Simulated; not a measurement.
# C2H5Cl3Sn: single points with varied inputs, part 2 of 2

Gaussian basis; the settings change from run to run.

## (7) wB97/def2-mTZVP

Set apart from the defaults: density fitting with def2-universal-jkfit, finite nuclei.

in.yaml

```yaml
crystal:
  periodic: [false, false, false]
  atoms:
    - {symbol: C, position_ang: [0.689745, -1.378922, 0.274519]}
    - {symbol: C, position_ang: [0.032861, -0.144539, 0.867405]}
    - {symbol: Sn, position_ang: [-0.588149, 1.228472, -0.638912]}
    - {symbol: Cl, position_ang: [-2.104514, 0.255391, -2.091168]}
    - {symbol: Cl, position_ang: [1.200271, 1.921777, -1.933629]}
    - {symbol: Cl, position_ang: [-1.589599, 3.135114, 0.200187]}
    - {symbol: H, position_ang: [1.581100, -1.125383, -0.302942]}
    - {symbol: H, position_ang: [0.008510, -1.924388, -0.381722]}
    - {symbol: H, position_ang: [0.996141, -2.060660, 1.072350]}
    - {symbol: H, position_ang: [0.706443, 0.417772, 1.517082]}
    - {symbol: H, position_ang: [-0.867606, -0.381633, 1.437432]}
basis:
  gaussian: {orbitals: def2-mTZVP, fitting: {mean_field: def2-universal-jkfit}, nuclear_model: gaussian}
hamiltonian: {xc: {name: wB97}}
```

Command:

```console
dft run in.yaml --threads 4 --pin off --events-out ev --progress --plain --max-ram 11315MiB
```

The log of the run, shortened:

```text
Functional definition: wB97
  name "wB97"
  cite "Chai & Head-Gordon, J. Chem. Phys. 128, 084106 (2008) doi:10.1063/1.2834918"
  cite "Becke, J. Chem. Phys. 107, 8554 (1997) doi:10.1063/1.475007"
[...]
  # The coefficients of nought are those of the uniform gas.
[...]
      + integral(e_c_pw_opposite_spin*poly(b97_u_opposite, 1, cos1, cos2, cos3, cos4))
842 factors; integrals over basis functions are off by at most 4.3e-1 eV
842 factors; integrals over basis functions are off by at most 1.1e-6 eV
[...]
mean field -45560.87667950 eV, -1674.3313357002 hartree, gradient 2.4e-5 eV, S^2 0.000000; 0 other end points of the search recorded, 0 dependent functions left out
reference -45560.87666670 eV, -1674.3313352297 hartree; 45, 45 occupied and 110, 110 virtual orbitals, 842 factors
Total energy: -45560.87666670 eV, -1674.3313352297 hartree
```

It took 4.5 s on 4 threads of Intel Xeon Platinum 8259CL at 2.50GHz, shared host; peak memory 0.52 GiB.

## (8) SVWN5/STO-3G

This run has atoms shaken by 0.03 Å.

in.yaml

```yaml
crystal:
  periodic: [false, false, false]
  atoms:
    - {symbol: C, position_ang: [0.723101, -1.301539, 0.315545]}
    - {symbol: C, position_ang: [0.013929, -0.113244, 0.876896]}
    - {symbol: Sn, position_ang: [-0.633791, 1.274296, -0.654665]}
    - {symbol: Cl, position_ang: [-2.107061, 0.246785, -2.046745]}
    - {symbol: Cl, position_ang: [1.197804, 1.913168, -1.931091]}
    - {symbol: Cl, position_ang: [-1.628358, 3.163444, 0.235629]}
    - {symbol: H, position_ang: [1.587395, -1.039752, -0.298865]}
    - {symbol: H, position_ang: [0.028627, -1.928737, -0.403363]}
    - {symbol: H, position_ang: [0.970585, -2.098028, 1.090214]}
    - {symbol: H, position_ang: [0.705401, 0.421646, 1.474542]}
    - {symbol: H, position_ang: [-0.892926, -0.402153, 1.449125]}
basis:
  gaussian: {orbitals: STO-3G}
hamiltonian: {xc: {name: SVWN5}}
output: {forces: true}
```

Same command.

The log of the run, shortened:

```text
Functional definition: SVWN5
  name "SVWN5"
  cite "Dirac, Proc. Camb. Phil. Soc. 26, 376 (1930) doi:10.1017/S0305004100016108"
  cite "Slater, Phys. Rev. 81, 385 (1951) doi:10.1103/PhysRev.81.385"
  cite "Vosko, Wilk & Nusair, Can. J. Phys. 58, 1200 (1980) doi:10.1139/p80-159"
[...]
861 factors; integrals over basis functions are off by at most 3.9e-5 eV
[...]
mean field -201318.08688631 eV, -7398.3032347716 hartree, gradient 9.0e-6 eV, S^2 0.000000; 0 other end points of the search recorded, 0 dependent functions left out
[...]
reference -201318.08691207 eV, -7398.3032357182 hartree; 59, 59 occupied and 10, 10 virtual orbitals, 861 factors
Total energy: -201318.08691207 eV, -7398.3032357182 hartree
Atom 0 at     0.723101    -1.301539     0.315545 Å, force    -1.663891    -4.191241    -1.723695 eV/Å
Atom 1 at     0.013929    -0.113244     0.876896 Å, force    -2.027988     0.846426    -1.406843 eV/Å
Atom 2 at    -0.633791     1.274296    -0.654665 Å, force     0.761474    -0.353011     0.861292 eV/Å
Atom 3 at    -2.107061     0.246785    -2.046745 Å, force    -0.266975    -0.091527    -0.254247 eV/Å
Atom 4 at     1.197804     1.913168    -1.931091 Å, force    -0.340433    -0.040997     0.196604 eV/Å
Atom 5 at    -1.628358     3.163444     0.235629 Å, force     0.128116    -0.218300    -0.178857 eV/Å
Atom 6 at     1.587395    -1.039752    -0.298865 Å, force     0.582963     0.078553     0.158833 eV/Å
Atom 7 at     0.028627    -1.928737    -0.403363 Å, force     1.226282     1.523242     1.279583 eV/Å
Atom 8 at     0.970585    -2.098028     1.090214 Å, force     0.235185     1.308009    -0.529166 eV/Å
Atom 9 at     0.705401     0.421646     1.474542 Å, force     0.873524     1.022656     1.514173 eV/Å
Atom 10 at    -0.892926    -0.402153     1.449125 Å, force     0.491744     0.116192     0.082324 eV/Å
Dipole moment:     0.154021    -0.419748     0.470147 e Å
```

It took 1.4 s on 4 threads of Intel Xeon Platinum 8259CL at 2.50GHz, shared host.

Largest force 4.828 eV/Å, dipole 3.12 D.

## (9) wB97/def2-TZVPP

Set apart from the defaults: unrestricted orbitals, high accuracy.

in.yaml

```yaml
crystal:
  periodic: [false, false, false]
  atoms:
    - {symbol: C, position_ang: [0.689745, -1.378922, 0.274519]}
    - {symbol: C, position_ang: [0.032861, -0.144539, 0.867405]}
    - {symbol: Sn, position_ang: [-0.588149, 1.228472, -0.638912]}
    - {symbol: Cl, position_ang: [-2.104514, 0.255391, -2.091168]}
    - {symbol: Cl, position_ang: [1.200271, 1.921777, -1.933629]}
    - {symbol: Cl, position_ang: [-1.589599, 3.135114, 0.200187]}
    - {symbol: H, position_ang: [1.581100, -1.125383, -0.302942]}
    - {symbol: H, position_ang: [0.008510, -1.924388, -0.381722]}
    - {symbol: H, position_ang: [0.996141, -2.060660, 1.072350]}
    - {symbol: H, position_ang: [0.706443, 0.417772, 1.517082]}
    - {symbol: H, position_ang: [-0.867606, -0.381633, 1.437432]}
basis:
  gaussian: {orbitals: def2-TZVPP}
magnetization: {spin_polarized: true, initial_magnetization: 0}
hamiltonian: {xc: {name: wB97}}
accuracy: high
output: {forces: true}
```

The command is unchanged.

The log of the run, shortened:

```text
Functional definition: wB97
  name "wB97"
  cite "Chai & Head-Gordon, J. Chem. Phys. 128, 084106 (2008) doi:10.1063/1.2834918"
  cite "Becke, J. Chem. Phys. 107, 8554 (1997) doi:10.1063/1.475007"
[...]
  # The coefficients of nought are those of the uniform gas.
[...]
      + integral(e_c_pw_opposite_spin*poly(b97_u_opposite, 1, cos1, cos2, cos3, cos4))
5274 factors; integrals over basis functions are off by at most 7.5e-8 eV
958 factors; integrals over basis functions are off by at most 2.1e-9 eV
[...]
mean field -45561.87513777 eV, -1674.3680283650 hartree, gradient 8.5e-8 eV, S^2 0.000000; 0 other end points of the search recorded, 0 dependent functions left out
[...]
reference -45561.87513653 eV, -1674.3680283194 hartree; 45, 45 occupied and 263, 263 virtual orbitals, 5274 factors
Total energy: -45561.87513653 eV, -1674.3680283194 hartree
[...]
Atom 1 at     0.032861    -0.144539     0.867405 Å, force    -0.199975     0.409741    -0.158428 eV/Å
Atom 2 at    -0.588149     1.228472    -0.638912 Å, force     0.001421     0.000319    -0.030453 eV/Å
Atom 3 at    -2.104514     0.255391    -2.091168 Å, force     0.157406     0.101551     0.147783 eV/Å
Atom 4 at     1.200271     1.921777    -1.933629 Å, force    -0.185883    -0.071418     0.131455 eV/Å
Atom 5 at    -1.589599     3.135114     0.200187 Å, force     0.107507    -0.204579    -0.092467 eV/Å
Atom 6 at     1.581100    -1.125383    -0.302942 Å, force     0.008154     0.009854    -0.010136 eV/Å
Atom 7 at     0.008510    -1.924388    -0.381722 Å, force    -0.011887    -0.000338    -0.011143 eV/Å
Atom 8 at     0.996141    -2.060660     1.072350 Å, force    -0.001726     0.006267    -0.031697 eV/Å
Atom 9 at     0.706443     0.417772     1.517082 Å, force     0.002395    -0.041949     0.028958 eV/Å
Atom 10 at    -0.867606    -0.381633     1.437432 Å, force     0.030093    -0.027700     0.030387 eV/Å
Dipole moment:     0.238088    -0.524212     0.554905 e Å
```

Run time: 89 s. Hardware: 4 threads of Intel Xeon Platinum 8259CL at 2.50GHz, shared host; peak memory 4 GiB.

Largest force 0.483 eV/Å, dipole 3.84 D, ⟨S²⟩ 0.000.

## (10) wB97X/def2-SVP

Options: coordinates scaled by 0.92, a grid of angular degree 23, finite nuclei, a point charge of 2.00 e beside it.

in.yaml

```yaml
crystal:
  periodic: [false, false, false]
  atoms:
    - {symbol: C, position_ang: [0.634565, -1.268608, 0.252557]}
    - {symbol: C, position_ang: [0.030232, -0.132976, 0.798013]}
    - {symbol: Sn, position_ang: [-0.541097, 1.130194, -0.587799]}
    - {symbol: Cl, position_ang: [-1.936153, 0.234959, -1.923875]}
    - {symbol: Cl, position_ang: [1.104250, 1.768035, -1.778939]}
    - {symbol: Cl, position_ang: [-1.462431, 2.884305, 0.184172]}
    - {symbol: H, position_ang: [1.454612, -1.035353, -0.278707]}
    - {symbol: H, position_ang: [0.007829, -1.770437, -0.351184]}
    - {symbol: H, position_ang: [0.916449, -1.895807, 0.986562]}
    - {symbol: H, position_ang: [0.649927, 0.384350, 1.395715]}
    - {symbol: H, position_ang: [-0.798198, -0.351102, 1.322437]}
basis:
  gaussian: {orbitals: def2-SVP, final_grid: {core_spheres: 8, valence_spheres: 7, degree: 23}, nuclear_model: gaussian, point_charges: [{charge: 2.00, position_ang: [4.108, -0.768, 0.034]}]}
hamiltonian: {xc: {name: wB97X}}
```

Launched as before.

The log of the run, shortened:

```text
Functional definition: wB97X
  name "wB97X"
  cite "Chai & Head-Gordon, J. Chem. Phys. 128, 084106 (2008) doi:10.1063/1.2834918"
  cite "Becke, J. Chem. Phys. 107, 8554 (1997) doi:10.1063/1.475007"
[...]
  # The coefficients of nought are those of the uniform gas.
[...]
      + exact_x_lr(omega)
[...]
      + integral(e_c_pw_opposite_spin*poly(b97_u_opposite, 1, cos1, cos2, cos3, cos4))
1362 factors; integrals over basis functions are off by at most 1.1e-3 eV
336 factors; integrals over basis functions are off by at most 5.4e-6 eV
[...]
mean field -45543.54912078 eV, -1673.6945596621 hartree, gradient 3.8e-5 eV, S^2 0.000000; 0 other end points of the search recorded, 0 dependent functions left out
reference -45543.54908740 eV, -1673.6945584354 hartree; 45, 45 occupied and 88, 88 virtual orbitals, 1362 factors
Total energy: -45543.54908740 eV, -1673.6945584354 hartree
```

Wall time 2.2 s (4 threads of Intel Xeon Platinum 8259CL at 2.50GHz, shared host); peak memory 0.47 GiB.

## (11) The runs in one table

```tsv
level	charge	multiplicity	geometry	functions	energy (eV)	time
PBE-QIDH/x2c-TZVPPall	0	1	shaken	318	-207872.146	17 s
CCSD/def2-mTZVP	0	1	relaxed	155	-45587.023	12 s
B2GP-PLYP/def2-SVP	-1	2	relaxed	133	-45516.195	11 s
BHLYP/def2-mTZVP	0	1	shaken	155	-45557.249	2.5 s
PBE0/def2-TZVPP	0	1	relaxed	308	-45546.781	6 s
wB97/def2-mTZVP	0	1	relaxed	155	-45560.877	4.5 s
SVWN5/STO-3G	0	1	shaken	69	-201318.087	1.4 s
wB97/def2-TZVPP	0	1	relaxed	308	-45561.875	89 s
wB97X/def2-SVP	0	1	scaled, point charge	133	-45543.549	2.2 s
```

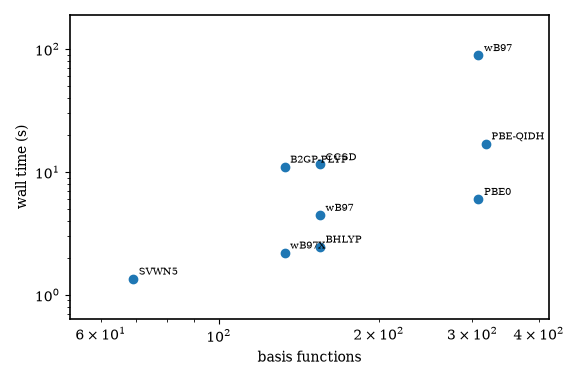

Wall time against the number of basis functions (shared host).

## (12) Outcome

What follows sums up all 2 parts.

| quantity | value |
| --- | --- |
| runs | 9 |
| quickest | SVWN5/STO-3G, 1.4 s |
| slowest | wB97/def2-TZVPP, 89 s |
| spread of total energies, same state and geometry | 40.2 eV |

In words: wB97/def2-TZVPP took 66 times as long as SVWN5/STO-3G. The jobs differ in tasks and options as well as level. The totals spread over 40 eV; they can't be compared across methods or bases. Some of these runs are scalar-relativistic and others not, which shifts the totals of all-electron atoms past neon by several eV an atom and more; core potentials, where a basis has them, take the core out of the total altogether. At the PBE0-D4/def2-TZVP geometry and in the same state, the sound runs without point charges leave forces up to 0.48 eV/Å (wB97/def2-TZVPP), against 5.0 eV/Å where the atoms were moved.
